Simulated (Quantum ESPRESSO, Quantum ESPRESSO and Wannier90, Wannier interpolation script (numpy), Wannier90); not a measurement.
**Spin Hall response of Sc**

Aim: the intrinsic spin Hall conductivity of Sc and its change with filling.

Method: PBE, plane waves, spinors with spin–orbit coupling; Wannier interpolation, in Quantum ESPRESSO and Wannier90.

## Step 1: Starting point

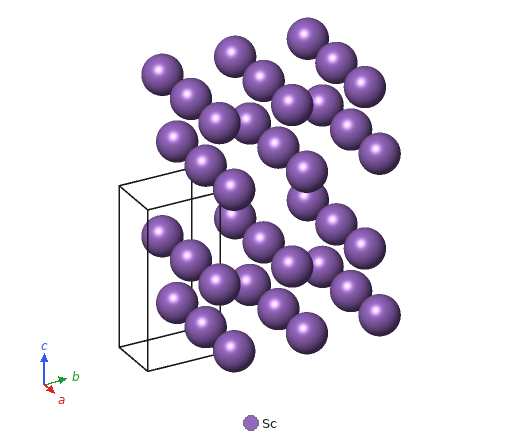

Start, viewed slightly off an axis; scandium purple. 3×3×2 cells are drawn.

The cell is taken from the Crystallography Open Database. 

## Step 2: Self-consistent run

Without spin–orbit coupling the spin Hall conductivity of a non-magnetic crystal vanishes, so the run uses two-component states. It also sets the energy scale for the windows of the Wannier step.

Input file scf.in:

```
&control
  calculation = 'scf', prefix = 'w', outdir = './tmp', pseudo_dir = './pseudo'
/
&system
  ibrav = 0, nat = 2, ntyp = 1
  ecutwfc = 66
  occupations = 'smearing', smearing = 'fd', degauss = 0.003675
  nbnd = 55
  noncolin = .true., lspinorb = .true.
/
&electrons
  conv_thr = 1e-09, mixing_beta = 0.4, mixing_mode = 'plain', electron_maxstep = 100
/
CELL_PARAMETERS angstrom
 3.30900000 0.00000000 0.00000000
 -1.65450000 2.86567806 0.00000000
 0.00000000 0.00000000 5.27330000
ATOMIC_SPECIES
 Sc 1.0 Sc.upf
ATOMIC_POSITIONS crystal
 Sc 0.33333333 0.66666667 0.25000000
 Sc 0.66666667 0.33333333 0.75000000
K_POINTS automatic
 7 7 4 0 0 0
```

Command:

```console
OMP_NUM_THREADS=1 mpirun -n 4 pw.x -nk 4 -in scf.in > scf.out
```

The log of the run:

```text
[excerpt: banner, timings and solver notes left out]
Program PWSCF v.7.5 starts
     bravais-lattice index     =            0
     lattice parameter (alat)  =       6.2531  a.u.
     unit-cell volume          =     337.4452 (a.u.)^3
     number of atoms/cell      =            2
     number of atomic types    =            1
     number of electrons       =        22.00
     number of Kohn-Sham states=           55
     kinetic-energy cutoff     =      66.0000  Ry
     charge density cutoff     =     264.0000  Ry
     scf convergence threshold =      1.0E-09
     mixing beta               =       0.4000
     number of iterations used =            8  plain     mixing
     Exchange-correlation= PBE
                           (   1   4   3   4   0   0   0)
     Non magnetic calculation with spin-orbit
     celldm(1)=   6.253104  celldm(2)=   0.000000  celldm(3)=   0.000000
     celldm(4)=   0.000000  celldm(5)=   0.000000  celldm(6)=   0.000000
     crystal axes: (cart. coord. in units of alat)
               a(1) = (   1.000000   0.000000   0.000000 )
               a(2) = (  -0.500000   0.866025   0.000000 )
               a(3) = (   0.000000   0.000000   1.593623 )
     reciprocal axes: (cart. coord. in units 2 pi/alat)
               b(1) = (  1.000000  0.577350 -0.000000 )
               b(2) = (  0.000000  1.154701  0.000000 )
               b(3) = (  0.000000 -0.000000  0.627501 )
     PseudoPot. # 1 for Sc read from file:
     ./pseudo/Sc.upf
     Pseudo is Norm-conserving + core correction, Zval = 11.0
     Generated using ONCVPSP code by D. R. Hamann
     atomic species   valence    mass     pseudopotential
     Sc               11.00     1.00000     Sc( 1.00)
     24 Sym. Ops., with inversion, found (12 have fractional translation)
   Cartesian axes
     site n.     atom                  positions (alat units)
         1        Sc     tau(   1) = (  -0.0000000   0.5773503   0.3984059  )
         2        Sc     tau(   2) = (   0.5000000   0.2886751   1.1952176  )
     number of k points=    24  Fermi-Dirac smearing, width (Ry)=  0.0037
                       cart. coord. in units 2pi/alat
        k(    1) = (   0.0000000   0.0000000   0.0000000), wk =   0.0051020
        k(    2) = (   0.0000000   0.0000000   0.1568752), wk =   0.0102041
        k(    3) = (   0.0000000   0.0000000  -0.3137504), wk =   0.0051020
        k(    4) = (   0.0000000   0.1649572   0.0000000), wk =   0.0306122
        k(    5) = (   0.0000000   0.1649572   0.1568752), wk =   0.0612245
        k(    6) = (   0.0000000   0.1649572  -0.3137504), wk =   0.0306122
        k(    7) = (   0.0000000   0.3299144   0.0000000), wk =   0.0306122
[... cut ...]
   -18.8403 -18.8403 -18.8359 -18.8359 -18.7983 -18.7983 -18.7373 -18.7373
     7.8881   7.8881   8.5898   8.5898   8.6194   8.6194   8.6682   8.6682
    10.0626  10.0626  10.2354  10.2354  10.9872  10.9872  12.3460  12.3460
    12.8037  12.8037  12.8066  12.8066  13.7849  13.7849  14.7377  14.7377
    15.1588  15.1588  17.1643  17.1643  17.7050  17.7050  19.7987  19.7987
    19.9078  19.9078  19.9237  19.9237  19.9504  19.9504  28.0369
          k = 0.2857 0.4949 0.1569 (  3055 PWs)   bands (ev):
   -40.3020 -40.3020 -40.2941 -40.2941 -19.3318 -19.3318 -19.3156 -19.3156
   -18.8811 -18.8811 -18.8264 -18.8264 -18.7723 -18.7723 -18.7182 -18.7182
     8.0323   8.0323   8.5111   8.5111   8.7323   8.7323   8.9594   8.9594
     9.8499   9.8499   9.9151   9.9151  11.0214  11.0214  12.1477  12.1477
    12.4688  12.4688  12.9184  12.9184  13.9664  13.9664  14.6417  14.6417
    15.7285  15.7285  16.3449  16.3449  17.8482  17.8482  18.0921  18.0921
    20.1060  20.1060  21.9564  21.9564  22.0462  22.0462  26.3403
          k = 0.2857 0.4949-0.3138 (  3076 PWs)   bands (ev):
   -40.2981 -40.2981 -40.2981 -40.2981 -19.3377 -19.3377 -19.3221 -19.3221
   -18.8992 -18.8992 -18.8306 -18.8306 -18.7539 -18.7539 -18.7010 -18.7010
     8.3210   8.3210   8.3284   8.3284   9.1714   9.1714   9.1744   9.1744
     9.4823   9.4823   9.4827   9.4827  11.3631  11.3631  11.3792  11.3792
    12.7524  12.7524  12.7546  12.7546  14.2336  14.2336  14.2380  14.2380
    16.7493  16.7493  16.7499  16.7499  16.8533  16.8533  16.8629  16.8629
    22.2802  22.2802  22.2823  22.2823  24.5929  24.5950  24.5960
     the Fermi energy is     9.0896 ev
!    total energy              =    -193.55868567 Ry
     estimated scf accuracy    <          7.4E-10 Ry
     smearing contrib. (-TS)   =      -0.00223221 Ry
     internal energy E=F+TS    =    -193.55645346 Ry
     The total energy is F=E-TS. E is the sum of the following terms:
     one-electron contribution =     -77.14635808 Ry
     hartree contribution      =      42.40125480 Ry
     xc contribution           =     -32.33578709 Ry
     ewald contribution        =    -126.47556309 Ry
     convergence has been achieved in   7 iterations
     XML data file, charge density, pseudopotentials, collected wavefunctions
     Called by init_run:
     Called by electrons:
     Called by c_bands:
     Called by *egterg:
     Called by h_psi:
                                        0.00s GPU  (     203 calls)
     General routines
     Parallel routines
=------------------------------------------------------------------------------=
   JOB DONE.
=------------------------------------------------------------------------------=
=------------------------------------------------------------------------------=
   JOB DONE.
=------------------------------------------------------------------------------=
```

The job ended after 25 s (4 MPI ranks of Intel Xeon Platinum 8375C at 2.90GHz (Ice Lake), shared host; 99 s of CPU time).

Read from the output:

| Quantity | Value |
| --- | --- |
| Fermi energy | 9.090 eV |

The run, held to time reversal, converged; its Fermi energy lies at 9.09 eV on this program's zero.

## Step 3: States along a path

A path that lies mostly off the mesh serves as the test of the interpolation.

Input file bands.in:

```
&control
  calculation = 'bands', prefix = 'w', outdir = './tmp', pseudo_dir = './pseudo', verbosity = 'low'
/
&system
  ibrav = 0, nat = 2, ntyp = 1
  ecutwfc = 66
  occupations = 'smearing', smearing = 'fd', degauss = 0.003675
  nbnd = 55
  noncolin = .true., lspinorb = .true.
/
&electrons
  conv_thr = 1e-09, mixing_beta = 0.4, mixing_mode = 'plain', electron_maxstep = 100, diago_full_acc = .true.
/
CELL_PARAMETERS angstrom
 3.30900000 0.00000000 0.00000000
 -1.65450000 2.86567806 0.00000000
 0.00000000 0.00000000 5.27330000
ATOMIC_SPECIES
 Sc 1.0 Sc.upf
ATOMIC_POSITIONS crystal
 Sc 0.33333333 0.66666667 0.25000000
 Sc 0.66666667 0.33333333 0.75000000
K_POINTS crystal_b
6
 0.00000000 0.00000000 0.00000000 10
 0.50000000 -0.00000000 0.00000000 10
 0.33333333 0.33333333 0.00000000 10
 0.00000000 0.00000000 0.00000000 10
 0.00000000 0.00000000 0.50000000 10
 0.50000000 -0.00000000 0.50000000 10
```

Command:

```console
OMP_NUM_THREADS=1 mpirun -n 4 pw.x -nk 4 -in bands.in > bands.out
```

The log of the run:

```text
[excerpt: banner, timings and solver notes left out]
[banner, memory and clock lines left out]
     bravais-lattice index     =            0
     lattice parameter (alat)  =       6.2531  a.u.
     unit-cell volume          =     337.4452 (a.u.)^3
     number of atoms/cell      =            2
     number of atomic types    =            1
     number of electrons       =        22.00
     number of Kohn-Sham states=           55
     kinetic-energy cutoff     =      66.0000  Ry
     charge density cutoff     =     264.0000  Ry
     Exchange-correlation= PBE
[...]
-40.3010 -40.3010 -40.3010 -40.3010 -19.3358 -19.3358 -19.3358 -19.3358
   -18.8531 -18.8531 -18.8531 -18.8531 -18.7076 -18.7076 -18.7076 -18.7076
     7.6403   7.6403   7.6403   7.6403   9.1343   9.1343   9.1343   9.1343
    10.3272  10.3272  10.3272  10.3272  11.4822  11.4822  11.4822  11.4822
    12.9380  12.9380  12.9380  12.9380  13.0487  13.0487  13.0487  13.0487
    16.0321  16.0321  16.0321  16.0321  20.6364  20.6364  20.6364  20.6364
    20.9318  20.9318  20.9318  20.9318  23.2282  23.2282  23.2282
     XML data file, pseudopotentials, collected wavefunctions
                                        0.00s GPU  (     575 calls)
                                        0.00s GPU  (     575 calls)
```

Wall time 55 s (4 MPI ranks); 3.7 min of CPU time.

## Step 4: States on the Wannier mesh

This interface needs every point of a uniform mesh, without symmetry, and many empty states for the outer window.

Input file nscf.in:

```
&control
  calculation = 'nscf', prefix = 'w', outdir = './tmp', pseudo_dir = './pseudo', verbosity = 'low'
/
&system
  ibrav = 0, nat = 2, ntyp = 1
  ecutwfc = 66
  occupations = 'smearing', smearing = 'fd', degauss = 0.003675
  nbnd = 90
  noncolin = .true., lspinorb = .true.
  nosym = .true., noinv = .true.
/
&electrons
  conv_thr = 1e-09, mixing_beta = 0.4, mixing_mode = 'plain', electron_maxstep = 100, diago_full_acc = .true.
/
CELL_PARAMETERS angstrom
 3.30900000 0.00000000 0.00000000
 -1.65450000 2.86567806 0.00000000
 0.00000000 0.00000000 5.27330000
ATOMIC_SPECIES
 Sc 1.0 Sc.upf
ATOMIC_POSITIONS crystal
 Sc 0.33333333 0.66666667 0.25000000
 Sc 0.66666667 0.33333333 0.75000000
K_POINTS crystal
75
 0.0000000000 0.0000000000 0.0000000000 0.01333333
 0.0000000000 0.0000000000 0.3333333333 0.01333333
 0.0000000000 0.0000000000 0.6666666667 0.01333333
 ... (the rest of the uniform mesh)
```

Command:

```console
OMP_NUM_THREADS=1 mpirun -n 4 pw.x -nk 4 -in nscf.in > nscf.out
```

The log of the run:

```text
[excerpt: banner, timings and solver notes left out]
[banner, memory and clock lines left out]
     bravais-lattice index     =            0
     lattice parameter (alat)  =       6.2531  a.u.
     unit-cell volume          =     337.4452 (a.u.)^3
     number of atoms/cell      =            2
     number of atomic types    =            1
     number of electrons       =        22.00
     number of Kohn-Sham states=           90
     kinetic-energy cutoff     =      66.0000  Ry
     charge density cutoff     =     264.0000  Ry
[...]
26.2814  26.2814  27.2893  27.2893  28.3625  28.3625  28.5665  28.5665
    31.5772  31.5772  32.3727  32.3727  33.0599  33.0599  33.0849  33.0849
    34.8020  34.8020  36.6796  36.6796  37.0962  37.0962  38.4455  38.4455
    38.5926  38.5926  39.8462  39.8462  40.8757  40.8757  40.9603  40.9603
    41.5208  41.5208
     the Fermi energy is     9.0697 ev
     (compare with:     9.0896 eV, computed in scf)
     XML data file, pseudopotentials, collected wavefunctions
                                        0.00s GPU  (     697 calls)
                                        0.00s GPU  (     697 calls)
```

It took 1.7 min on 4 MPI ranks; 6.8 min of CPU time.

## Step 5: The interface to Wannier90

Overlaps between neighbouring points give spreads and the position operator; the spin matrices serve the spin current.

Input file pw2wan.in:

```
&inputpp
  outdir = './tmp', prefix = 'w', seedname = 'w'
  write_mmn = .true., write_amn = .true., write_spn = .true., spn_formatted = .true.
/
```

Command:

```console
OMP_NUM_THREADS=1 mpirun -n 4 pw2wannier90.x -in pw2wan.in > pw2wannier90.out
```

The log of the run:

```text
[excerpt: banner, timings and solver notes left out]
[banner, memory and clock lines left out]
     Reading nscf_save data
     ./tmp/w.save/
     IMPORTANT: XC functional enforced from input :
     Exchange-correlation= PBE
                           (   1   4   3   4   0   0   0)
     Any further DFT definition will be discarded
     Please, verify this is what you really want
     Reading collected, re-writing distributed wavefunctions
      Spin CASE ( non-collinear )
  Wannier mode is: standalone
  -----------------
  *** Reading nnkp
  -----------------
[...]
-0.000005    0.577353    0.398406  1  1  1    1.000000
[... cut ...]
  *** Compute  A projections
  Number of local k points =       75
  AMN calculated
  ---------------
  *** Compute  M
  ---------------
  Number of local k points =       75
  MMN calculated
  ------------------
  *** Compute  Spin
  ------------------
  Number of local k points =       75
  SPIN calculated
  *** Orbital terms are not computed
  *** SHC terms are not computed
  ----------------
  *** Write bands
  ----------------
  *** Plot info is not printed
  *** Parity info is not printed
  ------------
  *** Stop pp
  ------------
     Internal routines:
     Internal routines:
```

It took 33 s on 4 MPI ranks.

## Step 6: Wannier90

The subspace is chosen for smoothness across the zone with the frozen states kept; with no localisation steps the functions are the projections of the trial orbitals on that subspace.

Input file w.win:

```
num_wann = 36
num_bands = 74
exclude_bands = 1-16
dis_win_max = 39.02
dis_froz_max = 12.09
dis_num_iter = 100
dis_conv_tol = 1e-7
dis_mix_ratio = 0.8
num_iter = 0
conv_tol = 1e-6
conv_window = 4
num_print_cycles = 50
guiding_centres = true
spinors = true
spn_formatted = true
write_u_matrices = true
begin projections
f=0.333333,0.666667,0.250000:s;p;d
f=0.666667,0.333333,0.750000:s;p;d
end projections
begin unit_cell_cart
ang
 3.30900000 0.00000000 0.00000000
 -1.65450000 2.86567806 0.00000000
 0.00000000 0.00000000 5.27330000
end unit_cell_cart
begin atoms_frac
Sc 0.33333333 0.66666667 0.25000000
Sc 0.66666667 0.33333333 0.75000000
end atoms_frac
mp_grid = 5 5 3
begin kpoints
 0.0000000000 0.0000000000 0.0000000000
 0.0000000000 0.0000000000 0.3333333333
 0.0000000000 0.0000000000 0.6666666667
 ... (the rest of the uniform mesh)
end kpoints
```

Command:

```console
OMP_NUM_THREADS=1 mpirun -n 4 wannier90.x w > wannier90.out
```

The log of the run:

```text
[excerpt: banners, tables of k-points and intermediate centres left out]
                                    SYSTEM
                                    ------
                              Lattice Vectors (Ang)
                    a_1     3.309000   0.000000   0.000000
                    a_2    -1.654500   2.865678   0.000000
                    a_3     0.000000   0.000000   5.273300
                   Unit Cell Volume:      50.00422  (Ang^3)
                        Reciprocal-Space Vectors (Ang^-1)
                    b_1     1.898817   1.096282  -0.000000
                    b_2     0.000000   2.192565   0.000000
                    b_3     0.000000  -0.000000   1.191509
 *----------------------------------------------------------------------------*
 |   Site       Fractional Coordinate          Cartesian Coordinate (Ang)     |
 +----------------------------------------------------------------------------+
 | sc   1   0.33333   0.66667   0.25000   |   -0.00000   1.91045   1.31832    |
 | sc   2   0.66667   0.33333   0.75000   |    1.65450   0.95523   3.95498    |
 *----------------------------------------------------------------------------*
                                ------------
                                K-POINT GRID
                                ------------
             Grid size =  5 x  5 x  3      Total points =   75
 *---------------------------------- MAIN ------------------------------------*
 |  Number of Wannier Functions               :                36             |
 |  Number of Objective Wannier Functions     :                36             |
 |  Number of input Bloch states              :                74             |
[... cut ...]
  WF centre and spread    4  ( -0.000009,  1.910457,  1.318325 )     2.69359503
  WF centre and spread    5  ( -0.000004,  1.922654,  1.318325 )     2.61171075
  WF centre and spread    6  ( -0.000004,  1.922654,  1.318325 )     2.61171074
  WF centre and spread    7  (  0.000001,  1.897409,  1.318325 )     2.61174077
  WF centre and spread    8  (  0.000001,  1.897409,  1.318325 )     2.61174077
  WF centre and spread    9  (  0.000002,  1.910451,  1.318325 )     0.99110997
  WF centre and spread   10  (  0.000002,  1.910451,  1.318325 )     0.99110997
  WF centre and spread   11  (  0.000009,  1.938483,  1.318325 )     1.03116079
  WF centre and spread   12  (  0.000009,  1.938483,  1.318325 )     1.03116079
  WF centre and spread   13  (  0.000000,  1.881980,  1.318325 )     1.03116475
  WF centre and spread   14  (  0.000000,  1.881980,  1.318325 )     1.03116475
  WF centre and spread   15  (  0.000009,  1.913377,  1.318325 )     1.03695517
  WF centre and spread   16  (  0.000009,  1.913377,  1.318325 )     1.03695517
  WF centre and spread   17  (  0.000008,  1.907518,  1.318325 )     1.03695453
  WF centre and spread   18  (  0.000008,  1.907518,  1.318325 )     1.03695453
  WF centre and spread   19  (  1.654489,  0.955232,  3.954975 )     2.45880219
  WF centre and spread   20  (  1.654489,  0.955232,  3.954975 )     2.45880219
  WF centre and spread   21  (  1.654509,  0.955221,  3.954975 )     2.69359503
  WF centre and spread   22  (  1.654509,  0.955221,  3.954975 )     2.69359503
  WF centre and spread   23  (  1.654504,  0.943024,  3.954975 )     2.61171074
  WF centre and spread   24  (  1.654504,  0.943024,  3.954975 )     2.61171074
  WF centre and spread   25  (  1.654499,  0.968269,  3.954975 )     2.61174077
  WF centre and spread   26  (  1.654499,  0.968269,  3.954975 )     2.61174077
  WF centre and spread   27  (  1.654498,  0.955227,  3.954975 )     0.99110996
  WF centre and spread   28  (  1.654498,  0.955227,  3.954975 )     0.99110996
  WF centre and spread   29  (  1.654491,  0.927195,  3.954975 )     1.03116079
  WF centre and spread   30  (  1.654491,  0.927195,  3.954975 )     1.03116079
  WF centre and spread   31  (  1.654500,  0.983698,  3.954975 )     1.03116475
  WF centre and spread   32  (  1.654500,  0.983698,  3.954975 )     1.03116475
  WF centre and spread   33  (  1.654491,  0.952301,  3.954975 )     1.03695518
  WF centre and spread   34  (  1.654491,  0.952301,  3.954975 )     1.03695518
  WF centre and spread   35  (  1.654492,  0.958160,  3.954975 )     1.03695454
  WF centre and spread   36  (  1.654492,  0.958160,  3.954975 )     1.03695454
  Sum of centres and spreads ( 29.781000, 51.582205, 94.919400 )    62.01277581
         Spreads (Ang^2)       Omega I      =    36.379209952
        ================       Omega D      =     0.020357662
                               Omega OD     =    25.613208268
    Final Spread (Ang^2)       Omega Total  =    62.012775882
 Writing checkpoint file w.chk... done
 *---------------------------------------------------------------------------*
 |                               PLOTTING                                    |
 *---------------------------------------------------------------------------*
 *===========================================================================*
 *===========================================================================*
 All done: wannier90 exiting
```

Read from the output:

| Property | Result |
| --- | --- |
| gauge-invariant spread | 36.38 Å² |
| diagonal spread | 0.02036 Å² |
| off-diagonal spread | 25.61 Å² |
| total spread | 62.01 Å² |

[end of part 1 of 2]

[Logs and program files are shortened in this print: banners, set-up blocks, solver, clock and traceback lines can be left out without a mark of their own.]

[Logs are printed without paths, hosts, clocks, repeated set-up lines and the standing remarks that a program may print on its own settings, such as how far it seeks lower states.]

[Hosts, paths, dates, database ids (printed as entryN), source tags and the programs' standing remarks are cut or masked in the printed files.]

[Where a cell is said to come from a database of computed structures, the database is the Materials Project.]

[Lattice constants of own cells that a recipe calls measured were typed without a cited source.]
